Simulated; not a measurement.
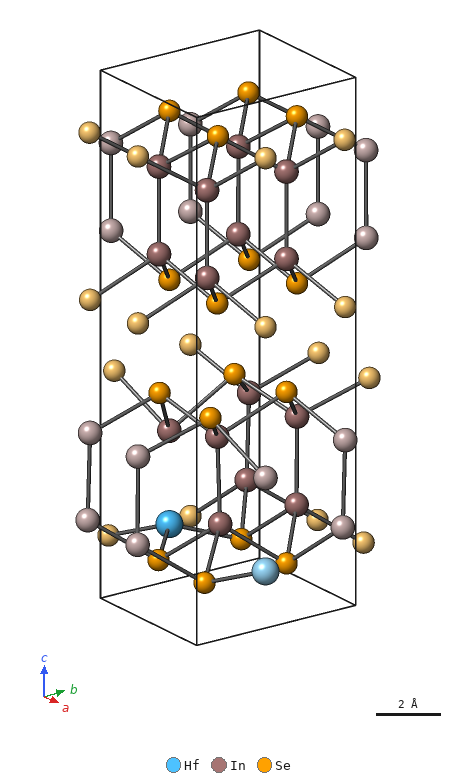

**Figure 1.** The structure (ball-and-stick view of the cell of the calculation, seen slightly off an axis; neighbours outside the cell are drawn fainter). An atom can appear more than once, as a periodic image.

Single-point calculation, with input and output: HfIn₁₅Se₁₆ (charge +1) (part 1 of 2)

- system: HfIn₁₅Se₁₆ (defect cell, 32 atoms in the cell, total charge +1)
- method: DFT PBE, scalar-relativistic, plane waves, PAW, spin-polarised

The structure derives from an entry of the Crystallography Open Database. Figures and captions count atoms from 1; the log counts them from 0 in places.

## The program's output
```
Engine: dft, x86_64-unknown-linux-gnu
Pseudopotentials: kind: paw
Pseudopotential: Hf, paw, valence charge 26, recommended cutoff 420 eV (normal), Hf.paw
Pseudopotential: In, paw, valence charge 13, recommended cutoff 420 eV (normal), In.paw
Pseudopotential: Se, paw, valence charge 16, recommended cutoff 420 eV (normal), Se.paw
Functional definition: PBE
  parameter kappa = 0.804
  parameter beta = 0.06672455060314922
  exchange = pbe_x(kappa = kappa, mu = beta*pi^2/3)
  correlation = pbe_c(beta = beta)
Crystal: 32 atoms, lattice volume = 961.961 Å³
Basis set: ecut = 420 eV, 18855 PW (Γ), exchange–correlation on 120×120×240 points (8 copies of the dense FFT grid, shifted against one another)
Bands: 287, of which v1, the nominal top of the filled ones, is band 238 counted from 1 (237 counted from 0)
Symmetry: 1 space group operations
Space group: P1 (ITA 1), of the structure as read, at distance tolerance 9.9e-5 Å
Magnetic group: BNS 1.1 (UNI 1), of the structure as read, at distance tolerance 9.9e-5 Å
k-points: 5 of 9 (time reversal used)
Non-local potential: Hf, projectors of the file, l = 0: 3, l = 1: 2, l = 2: 2, l = 3: 3
Non-local potential: In, projectors of the file, l = 0: 2, l = 1: 2, l = 2: 2, l = 3: 2
Non-local potential: Se, projectors of the file, l = 0: 2, l = 1: 2, l = 2: 3, l = 3: 1
PAW form: soft (Blöchl's): semilocal exchange-correlation on the pseudo side does not see the compensation charge
PAW one-centre angular grid: Hf, 590 points (default); XC on 64 Gauss nodes
PAW one-centre angular grid: In, 590 points (default); XC on 64 Gauss nodes
PAW one-centre angular grid: Se, 590 points (default); XC on 64 Gauss nodes
Initial density: superposition of atomic densities (chi_scale 0.1, normalization cell, long waves 47 % of neutral atoms scaled as one to the charged cell's electrons (reshape's long-wave potential 1.47 eV rms, cloud 2.95 Å wide))
Starting moments: Σ|m| = 0.8 μB on 4 of 32 sites
Initial wavefunctions: pseudopotential atomic-orbital guess
Functional: x = pbe(κ = 0.804, μ = 0.2195149727645171), c = pbe(β = 0.06672455060314922)
SCF iter   1: F=—  HF=-187236.527347 eV  |F-HF|=—  |Δ(HF+E_count)|=         —  Δρ=3.75e-2 (↑3.66e-2 ↓3.75e-2)  dr2=3.67e2  dr2_m=1.72e-2  M=0.092 μB ∫|m|=0.143 μB  β_m=0.30  ethr=3.10e-3  ⟨swp⟩=5.9  Hψ=11163  notcnv=0  defer=122
Mixer restart at iter 1: flushing history
preconditioner: auto → Resta (q_TF=auto, 2.426 Å⁻¹)  ε∞=3.3  [insulator: Δε(μ)=0.076 eV  Ē_g=13.479 eV  σ=0.050 eV  W_gap=0.64  n_scr=246 (ndim 8)  ℏωp=20.5 eV  f_vac=0.040  D(μ)=10.81/eV (n_scr^D=36)  ε∞_Penn≈3.3]
spin=Collinear: Resta preconditioning applied to the charge; magnetization (m = ρ↑ − ρ↓) channel mixes plain (no charge-response kernel on spin).
SCF iter   2: F=—  HF=-187222.923159 eV  |F-HF|=—  |Δ(HF+E_count)|=    1.36e1  Δρ=1.38e-2 (↑1.38e-2 ↓1.37e-2)  dr2=4.38e1  dr2_m=1.11e-2  M=0.017 μB ∫|m|=0.062 μB  β_m=0.29  ethr=3.10e-3  ⟨swp⟩=2.7  Hψ=5791  notcnv=0  defer=414
SCF iter   3: F=—  HF=-187218.147810 eV  |F-HF|=—  |Δ(HF+E_count)|=    4.78e0  Δρ=9.68e-3 (↑9.55e-3 ↓9.68e-3)  dr2=7.08e0  dr2_m=6.83e-3  M=0.000 μB ∫|m|=0.050 μB  β_m=0.41  ethr=3.10e-3  ⟨swp⟩=3.5  Hψ=4222  notcnv=0  defer=417
SCF iter   4: F=—  HF=-187217.463571 eV  |F-HF|=—  |Δ(HF+E_count)|=   6.84e-1  Δρ=4.82e-3 (↑4.76e-3 ↓4.82e-3)  dr2=1.21e0  dr2_m=1.49e-3  M=0.000 μB ∫|m|=0.028 μB  β_m=0.54  ethr=1.49e-3  ⟨swp⟩=3.2  Hψ=5768  notcnv=0  defer=446
SCF iter   5: F=—  HF=-187217.984603 eV  |F-HF|=—  |Δ(HF+E_count)|=   5.21e-1  Δρ=2.04e-3 (↑2.04e-3 ↓2.04e-3)  dr2=3.79e-1  dr2_m=1.02e-4  M=0.000 μB ∫|m|=0.011 μB  β_m=0.63  ethr=2.53e-4  ⟨swp⟩=3.4  Hψ=5326  notcnv=0  defer=446
SCF iter   6: F=—  HF=-187218.047928 eV  |F-HF|=—  |Δ(HF+E_count)|=   6.33e-2  Δρ=7.15e-4 (↑7.15e-4 ↓7.10e-4)  dr2=7.82e-2  dr2_m=1.26e-6  M=0.000 μB ∫|m|=0.003 μB  β_m=0.67  ethr=7.96e-5  ⟨swp⟩=3.0  Hψ=5398  notcnv=0  defer=446
SCF iter   7: F=—  HF=-187218.040561 eV  |F-HF|=—  |Δ(HF+E_count)|=   7.37e-3  Δρ=3.51e-4 (↑3.41e-4 ↓3.51e-4)  dr2=1.13e-2  dr2_m=1.33e-6  M=-0.000 μB ∫|m|=0.001 μB  β_m=0.64  ethr=1.64e-5  ⟨swp⟩=3.8  Hψ=5692  notcnv=0  defer=434
SCF iter   8: F=—  HF=-187218.044670 eV  |F-HF|=—  |Δ(HF+E_count)|=   4.11e-3  Δρ=2.01e-4 (↑1.96e-4 ↓2.01e-4)  dr2=3.92e-3  dr2_m=3.51e-7  M=-0.000 μB ∫|m|=0.001 μB  β_m=0.82  ethr=2.37e-6  ⟨swp⟩=2.0  Hψ=5263  notcnv=0  defer=434
SCF iter   9: F=—  HF=-187218.047828 eV  |F-HF|=—  |Δ(HF+E_count)|=   3.16e-3  Δρ=7.28e-5 (↑7.28e-5 ↓7.26e-5)  dr2=6.33e-4  dr2_m=2.59e-9  M=0.000 μB ∫|m|=0.000 μB  β_m=0.76  ethr=8.23e-7  ⟨swp⟩=2.0  Hψ=5250  notcnv=0  defer=434
SCF iter  10: F=—  HF=-187218.047797 eV  |F-HF|=—  |Δ(HF+E_count)|=   3.06e-5  Δρ=3.50e-5 (↑3.50e-5 ↓3.50e-5)  dr2=1.01e-4  dr2_m=5.27e-10  M=0.000 μB ∫|m|=0.000 μB  β_m=0.76  ethr=1.33e-7  ⟨swp⟩=2.0  Hψ=5250  notcnv=0  defer=434
SCF iter  11: F=—  HF=-187218.047883 eV  |F-HF|=—  |Δ(HF+E_count)|=   8.55e-5  Δρ=1.29e-5 (↑1.29e-5 ↓1.29e-5)  dr2=1.88e-5  dr2_m=2.00e-10  M=0.000 μB ∫|m|=0.000 μB  β_m=0.83  ethr=2.11e-8  ⟨swp⟩=2.0  Hψ=5250  notcnv=0  defer=434
SCF iter  12: F=—  HF=-187218.047902 eV  |F-HF|=—  |Δ(HF+E_count)|=   1.97e-5  Δρ=3.99e-6 (↑3.99e-6 ↓3.99e-6)  dr2=1.14e-6  dr2_m=4.45e-11  M=0.000 μB ∫|m|=0.000 μB  β_m=0.83  ethr=3.96e-9  ⟨swp⟩=2.0  Hψ=4840  notcnv=0  defer=434
SCF iter  13: F=—  HF=-187218.047904 eV  |F-HF|=—  |Δ(HF+E_count)|=   1.33e-6  Δρ=1.81e-6 (↑1.81e-6 ↓1.81e-6)  dr2=3.97e-7  dr2_m=9.83e-12  M=0.000 μB ∫|m|=0.000 μB  β_m=0.80  ethr=2.39e-10  ⟨swp⟩=2.0  Hψ=5090  notcnv=0  defer=434
SCF iter  14: F=—  HF=-187218.047904 eV  |F-HF|=—  |Δ(HF+E_count)|=   1.93e-7  Δρ=1.18e-6 (↑1.18e-6 ↓1.18e-6)  dr2=3.83e-7  dr2_m=2.89e-12  M=0.000 μB ∫|m|=0.000 μB  β_m=0.70  ethr=8.35e-11  ⟨swp⟩=2.0  Hψ=5090  notcnv=0  defer=434
SCF iter  15: F=-187218.047904 eV  HF=-187218.047904 eV  |F-HF|=4.89e-9  |Δ(HF+E_count)|=   4.04e-8  Δρ=4.92e-7 (↑4.89e-7 ↓4.92e-7)  dr2=1.68e-8  dr2_m=5.63e-13  M=0.000 μB ∫|m|=0.000 μB  ethr=2.10e-11  ⟨swp⟩=11.6  Hψ=15709  notcnv=0
SCF 1 converged in 15 iterations: F = -187218.047904 eV  dr2 = 1.68e-8
  greatest PAW one-centre occupation: 1.000 electrons in one spin orbital (limit 2), on the Se atom at site 20 (counted from 0), in its partial waves of l = 2
```

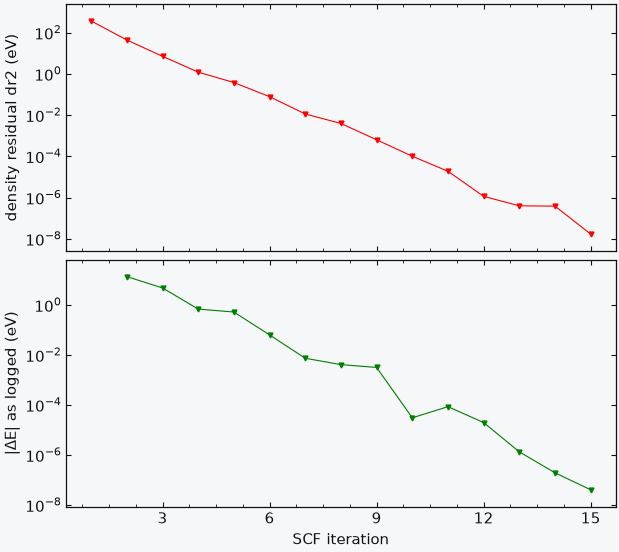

**Figure 2.** Convergence of the self-consistent field: density residual dr2 and size of the energy change against the SCF iteration. The residual falls at every step.

```
WARN: the starting moments were not kept: the SCF closed with an absolute magnetisation of 3.5e-6 μB, where they sum to 0.8 μB in size (4 sites). That is at most 0.1 of that sum. Measured as dr2_m measures the in/out step, that magnetisation stands 2.1e-13 eV from none, at or under the dr2_threshold of 1.0e-7 eV: it is no larger than a step whose dr2_m would equal this threshold. The system may hold no moment; this SCF shows only that its start led to no more than that. To try another start: raise the starting moments (crystal.atoms[].spin, magnetization.per_species, magnetization.initial_magnetization, or on a non-collinear deck that types none of these the spinor_matrix: blocks that start its atoms; where the total moment is fixed, keep their sum and leave initial_magnetization as it is; typed ones take the place of any that the run laid by itself, positive ones on a crystal's lanthanoids without a Hubbard term where scf.initial_density.shell_occupations: [] is typed) or, if the notice of its spin-set hold's release reads "site moments contracting" or "site moments show no strong build", lengthen the hold (scf.mixing.spin_hold: { on: { confirm: 4 } }). Each may lead to a state that holds a moment. A second SCF, from the converged charge density, with the starting moments and any scf.initial_density.shell_occupations laid on it anew, would have followed, and was not run: the deck does not ask for one (magnetization.retry_lost_moments is false, the default). To let it run, set magnetization.retry_lost_moments: true and run the deck again, where that key's refused combinations let it; where memory then withholds it, that run's warning says so.
SCF converged after 15 iterations
Magnetization: 0.0000 μB (238.0000 up, 238.0000 down)
Absolute magnetization: 0.0000 μB (∫|ρ↑−ρ↓|, with the PAW one-centre terms)
Spin contamination: 0.0000 ħ² per cell (⟨S²⟩ above its minimum at these occupations)
Per-site moments (μB) at R_I (Å): [(-4.031901689424274e-7, 1.0414332960753578), (-5.733401917044513e-9, 1.1000703519288355), (-4.357926406298917e-9, 1.100083744458739), (-6.560211199733475e-9, 1.1002188100420482), (-2.0787991985296646e-9, 1.0983049835129488), (-2.278330481741245e-9, 1.0982753655971809), (-2.1904665740463744e-9, 1.0982877288455282), (3.058762366157898e-10, 1.0973450773361901), (4.979523356373238e-8, 1.1344915676737186), (-1.0065762642466583e-8, 1.0878980845224993), (-8.701971025778562e-9, 1.0879375331107375), (-1.0003440352288674e-8, 1.08793328031889), (-2.2461387065355187e-9, 1.099645420554776), (-1.8605671013247184e-9, 1.0996335696534152), (-1.9883525732821577e-9, 1.0996639833012898), (5.635740683360318e-10, 1.0995290791657208), (1.0103215722256642e-8, 1.0982753655971809), (1.2829587499821323e-8, 1.0973450773361901), (1.0568683544147599e-8, 1.097345823960619), (1.2522978008073632e-8, 1.097354603020198), (1.289541545913553e-7, 1.0415945491164569), (1.3147278243374186e-7, 1.0414332960753578), (1.2969638435911538e-7, 1.0416097478483206), (-8.45648837394118e-9, 1.1000703519288355), (3.0629117566178914e-8, 1.1071618365232596), (1.812066314853731e-8, 1.0995645306148951), (1.8747819181268974e-8, 1.0995290791657208), (1.80588485345401e-8, 1.0995374478012452), (9.33083040014354e-8, 1.0879405145652008), (1.0696511296653876e-7, 1.0878980845224993), (9.545736123091539e-8, 1.0879375331107375), (5.936611244424871e-8, 1.096929649848997)]
Free energy (F): -187218.047904 eV
Harris-Foulkes:  -187218.047904 eV  (|F-HF|=4.89e-9)
Internal energy: -187218.047904 eV  (E = F + TS)
E sigma→0 (E₀):  -187218.047904 eV
Fermi energy:    7.232886 eV
--- Per-component energies (eV) ---
  E_band       = -7618.387858
  E_kinetic    = 5940.714725
  E_local      = -70739.139551  (includes V_loc(G=0)·N_el)
  E_nonlocal   = -5269.385934
  E_hartree    = 32689.476455
  E_xc         = -5181.705948
  E_vxc        = -3305.656169  (∫ρ·V_xc dr)
  E_paw        = -99831.782933  (= ΣΔE_a)
  E_vpaw       = 376.130299  (= ΣTr[D̂ρ^β])
  E_aug_tail   = -0.009232  (compensation charges beyond the density's cutoff)
  E_ewald      = -44826.215487
  E_smearing   = -0.000000  (= −TS)
  E_closure    = -0.000000  (closes the sum)
  E_deformation_potential = 12.610726  (in the stress; not in F)
  Σ components = -187218.047904   (vs F -187218.047904, Δ=0.00e0)
--- Forces (eV/Å), atoms counted from 1 ---
  atom   1  Hf    -0.00052052    -0.00274084    -0.27708197
  atom   2  In    -0.07309463    -0.04249922    -0.00772099
  atom   3  In     0.00060943     0.08487506    -0.00729789
  atom   4  In     0.07380783    -0.04455384    -0.00796033
  atom   5  In    -0.00898764     0.00467114    -0.00694379
  atom   6  In    -0.00012508    -0.00993351    -0.00720604
  atom   7  In     0.00850891     0.00463276    -0.00681945
  atom   8  In    -0.00017183     0.00015948     0.02042077
  atom   9  In     0.00014591     0.00227643     0.23529495
  atom  10  In     0.04788903     0.02774462     0.13016484
  atom  11  In    -0.00064234    -0.05577341     0.12994456
  atom  12  In    -0.04855383     0.02821394     0.13059068
  atom  13  In     0.03628938    -0.02043217    -0.03011465
  atom  14  In     0.00005789     0.04123154    -0.02988438
  atom  15  In    -0.03579855    -0.02077880    -0.03038211
  atom  16  In     0.00026326     0.00026189    -0.02760897
  atom  17  Se    -0.00007850    -0.00014991     0.03305980
  atom  18  Se     0.03498952     0.02027707     0.02882849
  atom  19  Se     0.00001575    -0.04052088     0.02899583
  atom  20  Se    -0.03494921     0.02045306     0.02875440
  atom  21  Se     0.02349764    -0.01332719     0.06693605
  atom  22  Se     0.00275560     0.02959336     0.06651340
  atom  23  Se    -0.02329390    -0.01241860     0.06630684
  atom  24  Se    -0.00170730     0.00002904    -0.00248071
  atom  25  Se     0.00024354    -0.00014430     0.04543492
  atom  26  Se     0.03497031     0.02057694     0.02152824
  atom  27  Se    -0.00020779    -0.04121926     0.02085828
  atom  28  Se    -0.03505544     0.02082834     0.02173234
  atom  29  Se     0.00869813    -0.00581267    -0.15072346
  atom  30  Se    -0.00051610     0.01021566    -0.15065178
  atom  31  Se    -0.00874982    -0.00653759    -0.15132769
  atom  32  Se    -0.00028969     0.00080175    -0.18119276
  max |Σ_I F_I| component: 3.26e-5 eV/Å
--- Band table (eV; the first three rows and the last of 10) ---
  k-point 0 ↑: bands = ["-56.2093", "-40.7570", "-40.7569", "-40.7563", "-40.7547", "-40.7547", "-40.7541", "-40.7016", "-40.7015", "-40.7009", ... 77 levels left out ..., "-7.9327", "-7.8923", "-7.8922", "-7.8730", "-7.8081", "-7.8080", "-7.7981", "-7.7784", "-7.7783", "-7.7653", "-7.7319", "-7.7317", "-7.7097", "-7.7096", "-7.6912", "-7.5555", "-7.5554", "-7.5108", "-7.4963", "-7.4724", "-7.4708", "-7.4707", "-7.4619", "-7.4619", "-7.4486", "-7.4485", "-7.4342", "-7.4290", "-7.3633",
      "-7.3563", "-7.3563", "-7.3529", "-7.3261", "-7.3260", "-7.2991", "-7.2990", "-7.2855", "-7.2811", "-7.2811", "-7.1952", "-7.1952", "-7.1822", "-7.1822", "-7.1773", "-7.1757", "-7.1620", "-7.1620", "-7.1188", "-7.1155", "-7.1155", "-7.0996", "-7.0996", "-7.0724", "-7.0723", "-7.0523", "-7.0292", "-7.0291", "-7.0094", "-7.0046", "-7.0045", "-6.9794", "-6.9707", "-6.9707", "-6.9236", "-6.9212", "-6.9211", "-6.9018", "-6.9018", "-6.8857",
      "-6.7625", "-6.7624", "-6.7372", "-6.6153", "-6.2062", "-6.2061", "-6.1795", "-6.1723", "-6.1722", "-6.1611", "-6.1529", "-6.1002", "-5.8513", "-5.7039", "-5.6688", "-5.6685", "-5.3969", "-5.1484", "-5.1138", "-5.1136", "-4.8654", "-4.7870", "-4.7869", "-4.7031", "-4.7030", "-4.7029", "0.5786", "0.5791", "0.7180", "1.1230", "1.1384", "1.1384", "1.2945", "1.3379", "1.3384", "1.4238", "1.8281", "1.8816", "1.8816", "2.0299",
      "2.9098", "3.4773", "3.4777", "3.5446", "3.8884", "4.0476", "4.0482", "4.2122", "4.3419", "4.3576", "4.3579", "4.4661", "4.4666", "4.4685", "4.7031", "4.8155", "4.8158", "4.8416", "4.8419", "5.0696", "5.0699", "5.0837", "5.1185", "5.1414", "5.1415", "5.2125", "5.2127", "5.3062", "5.3278", "5.3278", "5.3750", "5.4249", "5.7997", "5.8000", "5.8384", "5.8386", "5.8572", "6.1028", "6.1029", "6.2152",
      "6.2153", "7.0414", "7.4244", "7.5886", "7.5898", "8.0047", "8.0055", "8.1778", "8.6675", "8.6679", "8.7008", "8.8792", "9.0525", "9.0608", "9.0609", "9.1193", "9.1201", "9.1245", "9.3389", "9.5009", "9.9894", "9.9908", "10.4754", "10.5657", "10.5663", "10.7504", "10.8703", "10.8709", "10.9840", "11.1303", "11.1305", "11.2288", "11.2291", "11.2358", "11.2439", "11.6665", "11.6665", "11.7105", "11.7114", "11.8032",
      "11.8689", "11.8691", "11.9540", "12.2605", "12.2611", "12.3523", "12.7879", "12.7881", "12.9946", "12.9948", "13.0914"]
```

The run behind this (32 atoms in its input) needed 3.8 min of wall time on 4 threads of Intel Xeon 6975P-C (Granite Rapids), with a peak memory of 5.9 GiB. Command: `dft run input.yaml --threads 4 --pin off --max-ram 10240MiB --backend cpu --events-out ev --progress --plain --runs-dir out`. The host was shared, so the time is rough. The program was a development build.
